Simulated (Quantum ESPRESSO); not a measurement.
# Structure of SrMn₂P₂

SrMn₂P₂ in the trigonal space group P3̄m1; a = 3.916 Å and c = 6.959 Å. The picture shows the structure after relaxing cell and atoms with PBEsol in Quantum ESPRESSO.

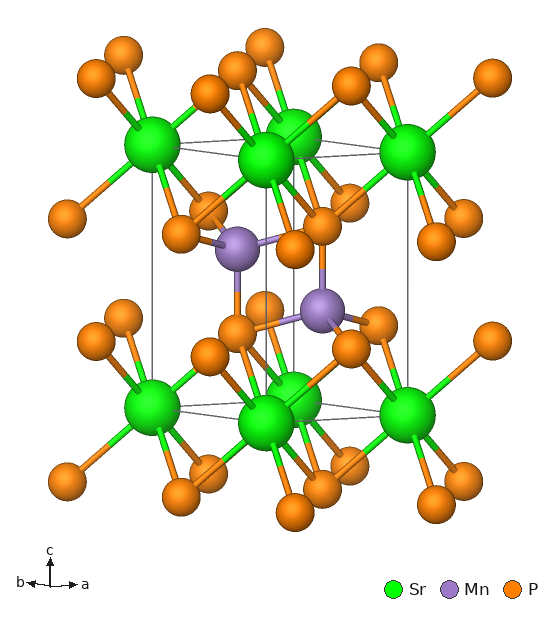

The frame is the conventional cell. Atoms beyond the cell are drawn where they complete the neighbours of those inside.

Each Sr has six P neighbours, 3.04 Å away, at the corners of a distorted octahedron. Each Mn has four P neighbours, one at 2.24 Å and three at 2.36 Å, at the corners of a tetrahedron. The SrP₆ octahedra share edges with one another. The MnP₄ tetrahedra share edges and corners with one another. Each P is bound to four Mn and three Sr. The bonds link all atoms into one three-dimensional net.

With 1 formula unit in a cell of 92.4 Å³ the density is 4.66 g/cm³.

Cost of the run (Quantum ESPRESSO's pw.x, cell relaxation, PBEsol, spin-polarised, SrMn2P2, 5 atoms, k-mesh 12×12×6, cutoff 612.3 eV): 19 min of wall time on 8 MPI ranks of Arm Neoverse N1, shared host.

[This study's Quantum ESPRESSO runs used version 7.5.]
